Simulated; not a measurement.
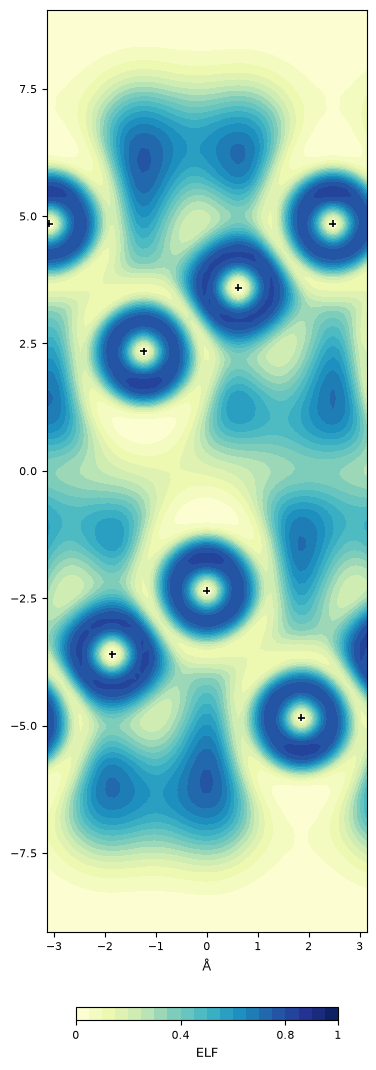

The ELF on a plane through atoms (crosses mark nuclei in the plane).

Level of theory: DFT PBE+D3(BJ), scalar-relativistic, plane waves, PAW.

Candidates:
A. Zr2N (slab), a = 3.22 Å, b = 3.22 Å, c = 22.49 Å, α = 90.00°, β = 90.00°, γ = 120.00°. A point of a scan over the structure, not its minimum; not relaxed (largest force 0.7 eV/Å); PAW files of the earlier set (soft_1).
B. TePt (slab), a = 3.94 Å, b = 3.94 Å, c = 25.57 Å, α = 90.00°, β = 90.00°, γ = 120.00°. A point of a scan over the structure, not its minimum; PAW files of the earlier set (soft_1).
C. PtCS2O (slab), a = 3.54 Å, b = 3.54 Å, c = 21.03 Å, α = 90.00°, β = 90.00°, γ = 120.00°. A point of a scan over the structure, not its minimum; not relaxed (largest force 1.5 eV/Å); PAW files of the earlier set (soft_1).

Question: Which candidate gave the map?

Answer: Candidate A: Zr2N on the (110) plane of the calculation cell, a cut from vacuum to vacuum, which holds Zr and N. Zr–N (2.24 Å): the ELF peaks at about 0.80 in the valence shell of N, 0.6 Å from its nucleus, and drops to about 0.20 between the two atoms (no localised pair shows between them). Zr–Zr (3.11 Å): the ELF is about 0.15 at the midpoint; no localised pair shows between them.

Cost: 3 timed runs behind this (PBE+D3(BJ) single point; inputs of 5 to 8 atoms) needed 20 to 39 s of wall time each, on 1 to 4 threads of Arm Neoverse V1 or Arm Neoverse V2. Launch command of the longest: `dft run input.yaml --threads 1 --pin off --max-ram 3072MiB --backend cpu --events-out ev --progress --plain --runs-dir out`. The hosts were shared, so the times are rough. The program was a development build.
